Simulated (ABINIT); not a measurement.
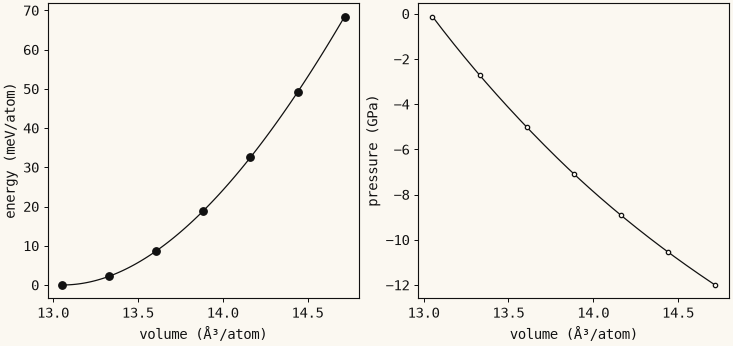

Figure. Energy and pressure against volume for CaO, space group Fm-3m (No. 225).

A third-order Birch–Murnaghan fit gives V0 = 13.06 Å³/atom, B0 = 129 GPa and B′ = 4.4. The energy rises from 0.00 meV/atom at volume 13.05 Å³/atom to 68.45 meV/atom at 14.72 Å³/atom. The pressure falls from −0.12 GPa at volume 13.05 Å³/atom to −12.00 GPa at 14.72 Å³/atom.

Computed with ABINIT 10.8.3: plane-wave DFT, no spin polarisation; energies at scaled volumes of the given cell, shape and fractions fixed, counted from the fit's minimum, third-order Birch-Murnaghan fit. Level: LDA-PZ.

- k mesh: 10×10×10
- occupations: Fermi–Dirac
- smearing width: 0.05 eV
- potentials: JTH PAW LDA v2.0
- wave cutoff: 625.9 eV
- program settings: ecut fine grid 1224.51 eV

Cell as given: a = 3.399 Å, b = 3.399 Å, c = 3.399 Å, α = 60.00°, β = 60.00°, γ = 60.00°; 2 atoms.

Limits of the calculation: the fit and the printed pressures don't fully agree, or the minimum lies near the end of the range; pressures at fixed basis lie under the slope of the energies.

Timing: the LDA-PZ equation of state behind this (2 atoms in its input) took 96 s of wall time on one thread of Arm Neoverse V2. Command: `abinit run.abi > log 2>&1`. The host was shared, so the time is rough.
